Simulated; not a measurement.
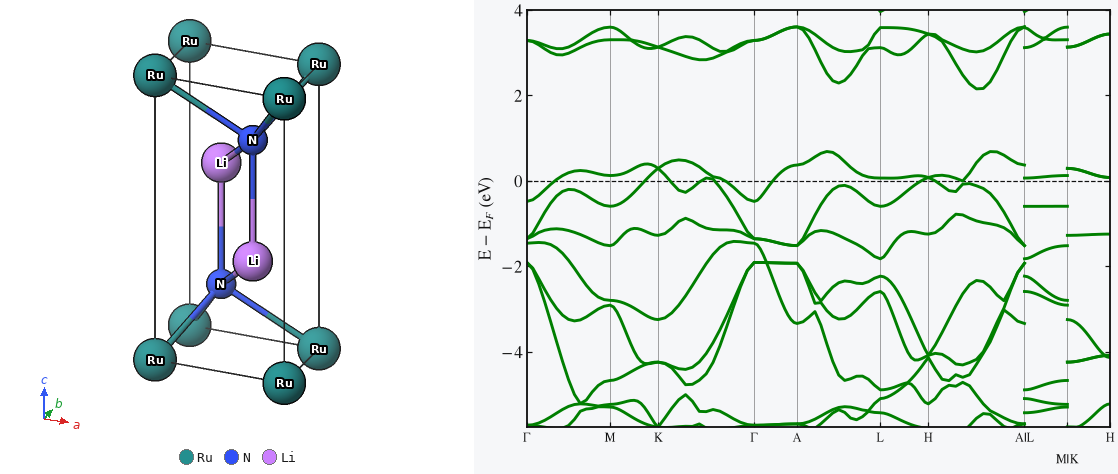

Band structure, beside the structure. Energies are counted from the Fermi level.

System: Li₂RuN₂, space group P-3m1, 5 atoms in the cell; a = 3.101 Å, c = 5.211 Å (hexagonal axes).

Computed with an electronic-structure code: PBE, built-in PAW, no spin polarisation, no spin-orbit coupling, 8×8×5 k mesh, 420 eV cutoff, Fermi-Dirac smearing of 0.05 eV.

Q: Is there a gap at the Fermi level?

A: A metal: bands cross the Fermi level along this path.

Q: Which levels at Γ lie nearest to the Fermi level?

A: At Γ the nearest levels lie 0.48 eV below and 3.29 eV above the Fermi level.

The k mesh is thin for a metal, so its Fermi level is uncertain. The cell is under a strain of −2 % (biaxial). The cell is at 6 GPa in this functional. The cell comes from a database of computed structures, and whether it is the stable form of this composition wasn't checked. Bands are joined in order of energy, so crossings between the computed points show as kinks or gaps.

Timing: the PBE band structure behind this (5 atoms in its input) took 3.4 s (wall time) on 2 threads of Arm Neoverse V1, with a peak memory of 0.34 GiB. The host was shared with other jobs. The program was a development build.
